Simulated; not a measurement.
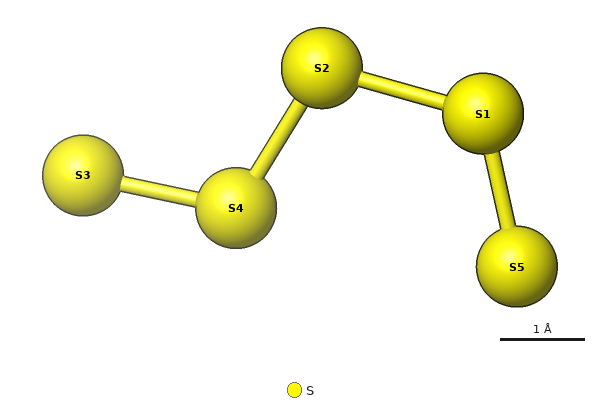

The structure as given in the input (ball-and-stick view, seen at a tilt; atoms are numbered from 1 in the order of the input).

# Geometry relaxation, with input and output: S5 (charge +1)

The run: geometry relaxation of S5, charge +1, multiplicity 2. Method and program: UKS PBE-D4/def2-SVP.

The geometry: GFN1-xTB start. Figures and captions count atoms from 1; the log counts them from 0 in places.

**What the program printed**
```
Functional definition: PBE
  name "PBE"
  cite "Perdew, Burke & Ernzerhof, Phys. Rev. Lett. 77, 3865 (1996) doi:10.1103/PhysRevLett.77.3865"
  parent pbe
  parameter kappa = 0.804
  parameter beta = 0.06672455060314922
  exchange = pbe_x(kappa = kappa, mu = beta*pi^2/3)
  correlation = pbe_c(beta = beta)
these checks for a lower state are left out or cut short: stability, starts, cluster_reference, orbital_swaps, neighbouring_geometries, increment
1025 factors; their error is unknown
mean field evaluation 1: about -54127.5100 eV, gradient 1.2e1 eV
mean field evaluation 2: about -54126.8457 eV, gradient 1.6e1 eV
mean field evaluation 4: about -54128.0927 eV, gradient 5.7e0 eV
mean field evaluation 8: about -54128.3902 eV, gradient 2.7e-1 eV
mean field evaluation 16: about -54128.2959 eV, gradient 1.0e-3 eV
mean field -54128.29590763 eV, -1989.1781851286 hartree, gradient 6.0e-6 eV, S^2 0.772253; 0 other end points of the search recorded, 0 dependent functions left out
the calculation of the forces begins
reference -54128.29592844 eV, -1989.1781858935 hartree; 40, 39 occupied and 50, 51 virtual orbitals, 1025 factors
relax step   1: F+E_penalty+E_count = -54128.56251472 eV  Δ(F+E_penalty+E_count) = +0.000e0 eV  max|allowed force component| = 1.717e0 eV/Å  Δτ_max = 0.0000 Å  (20 SCF iters, accepted)
these checks for a lower state are left out or cut short: stability, starts, cluster_reference, orbital_swaps, neighbouring_geometries, increment
1025 factors; their error is unknown
mean field -54128.49079903 eV, -1989.1853472556 hartree, gradient 1.8e-6 eV, S^2 0.779636; 0 other end points of the search recorded, 0 dependent functions left out
the calculation of the forces begins
reference -54128.49082015 eV, -1989.1853480317 hartree; 40, 39 occupied and 50, 51 virtual orbitals, 1025 factors
relax step   2: F+E_penalty+E_count = -54128.75463950 eV  Δ(F+E_penalty+E_count) = -1.921e-1 eV  max|allowed force component| = 5.078e-1 eV/Å  Δτ_max = 0.0864 Å  (25 SCF iters, accepted)
these checks for a lower state are left out or cut short: stability, starts, cluster_reference, orbital_swaps, neighbouring_geometries, increment
1025 factors; their error is unknown
mean field evaluation 32: about -54128.6013 eV, gradient 1.1e-1 eV
mean field -54128.50522182 eV, -1989.1858772833 hartree, gradient 2.9e-6 eV, S^2 0.784125; 0 other end points of the search recorded, 0 dependent functions left out
the calculation of the forces begins
reference -54128.50524305 eV, -1989.1858780635 hartree; 40, 39 occupied and 50, 51 virtual orbitals, 1025 factors
relax step   3: F+E_penalty+E_count = -54128.76678564 eV  Δ(F+E_penalty+E_count) = -1.215e-2 eV  max|allowed force component| = 4.477e-1 eV/Å  Δτ_max = 0.0778 Å  (25 SCF iters, accepted)
these checks for a lower state are left out or cut short: stability, starts, cluster_reference, orbital_swaps, neighbouring_geometries, increment
1025 factors; their error is unknown
mean field -54128.51945934 eV, -1989.1864005025 hartree, gradient 1.6e-6 eV, S^2 0.782376; 0 other end points of the search recorded, 0 dependent functions left out
the calculation of the forces begins
reference -54128.51948057 eV, -1989.1864012828 hartree; 40, 39 occupied and 50, 51 virtual orbitals, 1025 factors
relax step   4: F+E_penalty+E_count = -54128.78207371 eV  Δ(F+E_penalty+E_count) = -1.529e-2 eV  max|allowed force component| = 1.327e-1 eV/Å  Δτ_max = 0.0279 Å  (27 SCF iters, accepted)
these checks for a lower state are left out or cut short: stability, starts, cluster_reference, orbital_swaps, neighbouring_geometries, increment
1025 factors; their error is unknown
mean field -54128.52191061 eV, -1989.1864905851 hartree, gradient 2.1e-6 eV, S^2 0.781905; 0 other end points of the search recorded, 0 dependent functions left out
the calculation of the forces begins
reference -54128.52193185 eV, -1989.1864913655 hartree; 40, 39 occupied and 50, 51 virtual orbitals, 1025 factors
relax step   5: F+E_penalty+E_count = -54128.78484985 eV  Δ(F+E_penalty+E_count) = -2.776e-3 eV  max|allowed force component| = 5.346e-2 eV/Å  Δτ_max = 0.0171 Å  (26 SCF iters, accepted)
these checks for a lower state are left out or cut short: stability, starts, cluster_reference, orbital_swaps, neighbouring_geometries, increment
1025 factors; their error is unknown
mean field -54128.52426354 eV, -1989.1865770535 hartree, gradient 1.5e-6 eV, S^2 0.781410; 0 other end points of the search recorded, 0 dependent functions left out
the calculation of the forces begins
reference -54128.52428474 eV, -1989.1865778327 hartree; 40, 39 occupied and 50, 51 virtual orbitals, 1025 factors
relax step   6: F+E_penalty+E_count = -54128.78787323 eV  Δ(F+E_penalty+E_count) = -3.023e-3 eV  max|allowed force component| = 7.548e-2 eV/Å  Δτ_max = 0.0322 Å  (26 SCF iters, accepted)
these checks for a lower state are left out or cut short: stability, starts, cluster_reference, orbital_swaps, neighbouring_geometries, increment
1025 factors; their error is unknown
mean field evaluation 64: about -54128.5245 eV, gradient 1.4e-6 eV
mean field -54128.52454090 eV, -1989.1865872462 hartree, gradient 1.4e-6 eV, S^2 0.780811; 0 other end points of the search recorded, 0 dependent functions left out
the calculation of the forces begins
reference -54128.52456204 eV, -1989.1865880234 hartree; 40, 39 occupied and 50, 51 virtual orbitals, 1025 factors
relax step   7: F+E_penalty+E_count = -54128.78956519 eV  Δ(F+E_penalty+E_count) = -1.692e-3 eV  max|allowed force component| = 2.286e-2 eV/Å  Δτ_max = 0.0399 Å  (25 SCF iters, accepted)
these checks for a lower state are left out or cut short: stability, starts, cluster_reference, orbital_swaps, neighbouring_geometries, increment
1025 factors; their error is unknown
mean field -54128.52436392 eV, -1989.1865807427 hartree, gradient 2.8e-6 eV, S^2 0.780968; 0 other end points of the search recorded, 0 dependent functions left out
the calculation of the forces begins
reference -54128.52438506 eV, -1989.1865815195 hartree; 40, 39 occupied and 50, 51 virtual orbitals, 1025 factors
relax step   8: F+E_penalty+E_count = -54128.78965628 eV  Δ(F+E_penalty+E_count) = -9.110e-5 eV  max|allowed force component| = 7.165e-3 eV/Å  Δτ_max = 0.0089 Å  (25 SCF iters, accepted)
```

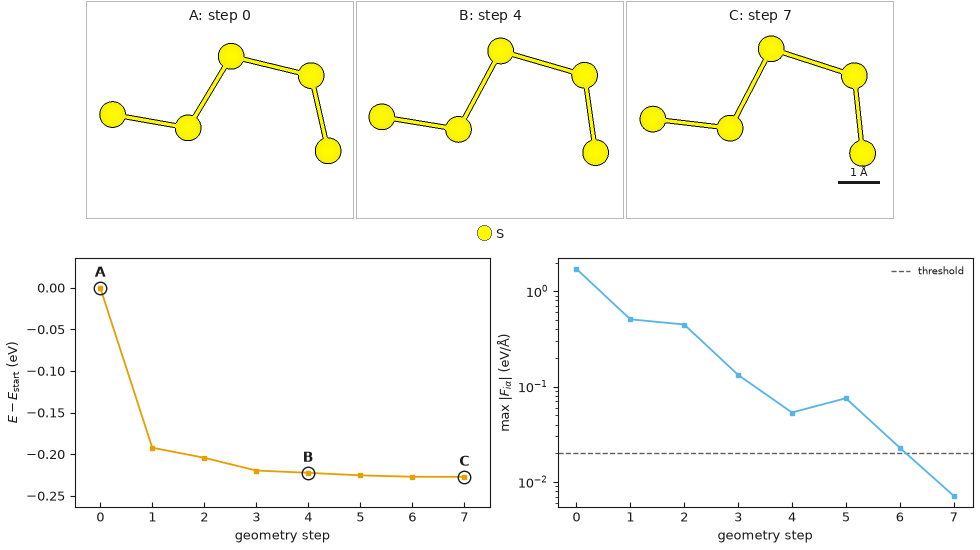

Frames of the relaxation (ball-and-stick view, seen on its broad side) above the curves, on which the letters mark them (the first geometry is step 0 here and step 1 in the log).

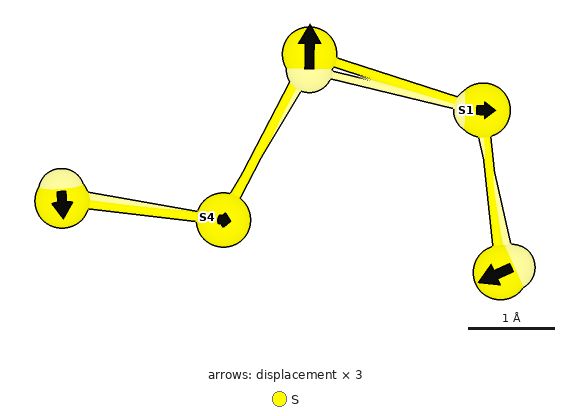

Start (faint) and end (solid) with the displacements as black arrows, magnified 3 times (ball-and-stick view, seen on its broad side). The two geometries are laid on each other by the best rigid fit. Over 7 geometry steps the energy falls by 0.227 eV. The largest force component goes from 1.7 to 0.0072 eV/Å. S2 moves most after the best rigid fit: 0.18 Å. Among the contacts that change: S2–S4 2.052 → 2.197 Å, S1–S2 2.030 → 2.152 Å, S1–S5 1.894 → 1.919 Å, S3–S4 1.896 → 1.916 Å. Among the angles that change: S1–S2–S4 107.5° → 99.7°, S2–S1–S5 116.3° → 113.9°. (Atoms are counted from 1 in the order of the input.)

```
Total energy: -54128.78967742 eV, -1989.1963308340 hartree
Atom 0 at     1.321663     1.631123    -0.117051 Å, force     0.002258     0.007165     0.003322 eV/Å
Atom 1 at    -0.774045     1.141343    -0.082923 Å, force    -0.005544    -0.002993    -0.003086 eV/Å
Atom 2 at    -2.386509    -1.833190     0.117800 Å, force     0.000009    -0.000836     0.001398 eV/Å
Atom 3 at    -0.640569    -1.045458     0.076011 Å, force     0.000308     0.002622    -0.000272 eV/Å
Atom 4 at     2.479461     0.106192     0.006163 Å, force     0.002969    -0.005957    -0.001363 eV/Å
Dipole moment:    -0.017674    -0.014222     0.000613 e Å
Checks for a lower state left out: stability, starts, cluster_reference, orbital_swaps, neighbouring_geometries, increment
```

**Trajectory as extended XYZ (Å, eV, eV/Å), 8 frames, from step=1 to step=8**
```
5
Properties=species:S:1:pos:R:3:forces:R:3 step=1 energy=-54128.56251
S     1.2547    1.5911   -0.1153    0.9168   1.0948  -0.0834
S    -0.6823    0.9846   -0.0699   -1.7167   1.1814  -0.0683
S    -2.4532   -1.7402    0.1276   -0.8690  -0.2533   0.0300
S    -0.6836   -1.0636    0.0490    1.0533  -1.3237   0.0678
S     2.5644    0.2282    0.0085    0.6156  -0.6992   0.0539
5
Properties=species:S:1:pos:R:3:forces:R:3 step=2 energy=-54128.75464
S     1.2841    1.6153   -0.1149    0.5078   0.1923  -0.0045
S    -0.7526    1.0344   -0.0752   -0.1612   0.2048  -0.0193
S    -2.4618   -1.7481    0.1270    0.0627  -0.1383   0.0038
S    -0.6499   -1.0989    0.0545   -0.1681  -0.2835   0.0311
S     2.5803    0.1973    0.0085   -0.2412   0.0247  -0.0111
5
Properties=species:S:1:pos:R:3:forces:R:3 step=3 energy=-54128.76679
S     1.3352    1.6740   -0.1176    0.0401  -0.4477   0.0385
S    -0.7279    1.0677   -0.0789   -0.2713   0.2833  -0.0238
S    -2.4689   -1.8106    0.1295    0.3146   0.1930  -0.0197
S    -0.6739   -1.1034    0.0590   -0.1046  -0.2117   0.0244
S     2.5356    0.1724    0.0081    0.0211   0.1832  -0.0195
5
Properties=species:S:1:pos:R:3:forces:R:3 step=4 energy=-54128.78207
S     1.3226    1.6491   -0.1157    0.0290  -0.1327   0.0150
S    -0.7517    1.0747   -0.0795   -0.0363   0.1231  -0.0135
S    -2.4507   -1.7930    0.1281    0.0728  -0.0204  -0.0026
S    -0.6608   -1.0998    0.0591   -0.0340  -0.0162   0.0101
S     2.5406    0.1690    0.0081   -0.0315   0.0463  -0.0091
5
Properties=species:S:1:pos:R:3:forces:R:3 step=5 energy=-54128.78485
S     1.3226    1.6420   -0.1147   -0.0127  -0.0356   0.0070
S    -0.7602    1.0895   -0.0810    0.0295   0.0535  -0.0082
S    -2.4387   -1.7992    0.1279    0.0159  -0.0527   0.0005
S    -0.6576   -1.0918    0.0599   -0.0095   0.0439   0.0049
S     2.5338    0.1595    0.0080   -0.0232  -0.0090  -0.0042
5
Properties=species:S:1:pos:R:3:forces:R:3 step=6 energy=-54128.78787
S     1.3241    1.6341   -0.1133   -0.0441   0.0370   0.0001
S    -0.7704    1.1199   -0.0842    0.0699  -0.0292  -0.0009
S    -2.4151   -1.8184    0.1279   -0.0092  -0.0415   0.0006
S    -0.6525   -1.0718    0.0616    0.0028   0.0755   0.0007
S     2.5139    0.1362    0.0080   -0.0194  -0.0418  -0.0004
5
Properties=species:S:1:pos:R:3:forces:R:3 step=7 energy=-54128.78956
S     1.3207    1.6329   -0.1108    0.0140  -0.0056  -0.0002
S    -0.7711    1.1396   -0.0880   -0.0045  -0.0135   0.0015
S    -2.3912   -1.8307    0.1235   -0.0062  -0.0085  -0.0002
S    -0.6421   -1.0521    0.0703    0.0069   0.0229  -0.0008
S     2.4836    0.1103    0.0050   -0.0103   0.0047  -0.0003
5
Properties=species:S:1:pos:R:3:forces:R:3 step=8 energy=-54128.78966
S     1.3217    1.6311   -0.1171    0.0023   0.0072   0.0033
S    -0.7740    1.1413   -0.0829   -0.0055  -0.0030  -0.0031
S    -2.3865   -1.8332    0.1178    0.0000  -0.0008   0.0014
S    -0.6406   -1.0455    0.0760    0.0003   0.0026  -0.0003
S     2.4795    0.1062    0.0062    0.0030  -0.0060  -0.0014
```

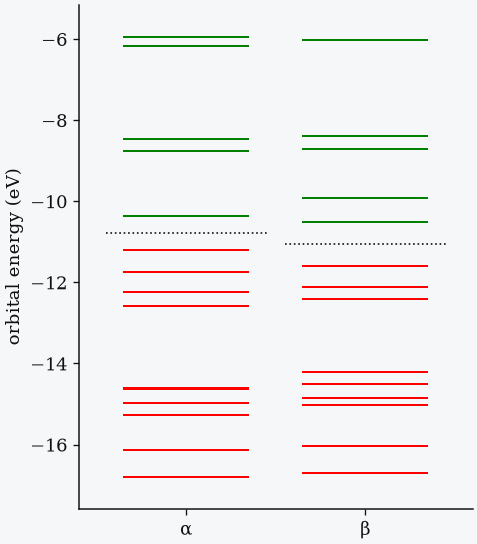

Orbital energies near the frontier for α and β spins; the dotted line parts filled from empty levels, and levels within 0.02 eV of each other stand side by side. α: highest filled −11.21 eV, lowest empty −10.37 eV, 0.84 eV apart; β: highest filled −11.60 eV, lowest empty −10.52 eV, 1.08 eV apart.

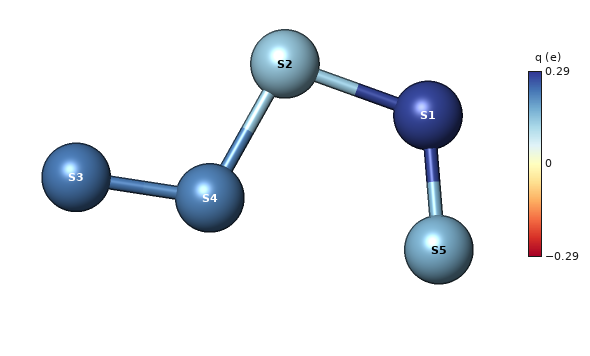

Mulliken charges, as the colour of each atom (ball-and-stick view, seen on its broad side; atoms are numbered from 1 in the order of the input; Mulliken charges depend strongly on the basis). By element: S +0.13 to +0.27 e.

This output came from the following input.

**The input**
```yaml
crystal:
  periodic: [false, false, false]
  atoms:
    - {symbol: S, position_ang: [1.254740, 1.591140, -0.115310]}
    - {symbol: S, position_ang: [-0.682340, 0.984550, -0.069860]}
    - {symbol: S, position_ang: [-2.453190, -1.740220, 0.127620]}
    - {symbol: S, position_ang: [-0.683640, -1.063640, 0.049040]}
    - {symbol: S, position_ang: [2.564430, 0.228180, 0.008510]}
basis:
  gaussian: {orbitals: def2-SVP}
total_charge: 1
magnetization: {spin_polarized: true, initial_magnetization: 1}
hamiltonian: {xc: pbe, dispersion: d4}
scf: {lower_state_search: "off"}
output: {orbitals: {seedname: orbitals}}
relax: {f_tol: 0.02, max_steps: 100}
```

Launched with:
```bash
dft run in.yaml --threads 4 --pin off --events-out ev --progress --plain --max-ram 4787MiB
```

**Key numbers**

- outcome: converged
- total energy: −54128.7897 eV
- mean-field energy: −54128.5244 eV
- dispersion energy: −0.2653 eV
- ⟨S²⟩: 0.781
- HOMO (either spin): −11.21 eV
- LUMO (either spin): −10.52 eV
- largest force (length of the vector) at the end: 0.008 eV/Å
- hardware: 4 threads of AMD EPYC, 23 GiB of memory available, shared host
- wall time: 6 s (CPU time 21 s)
- peak memory: 0.16 GiB
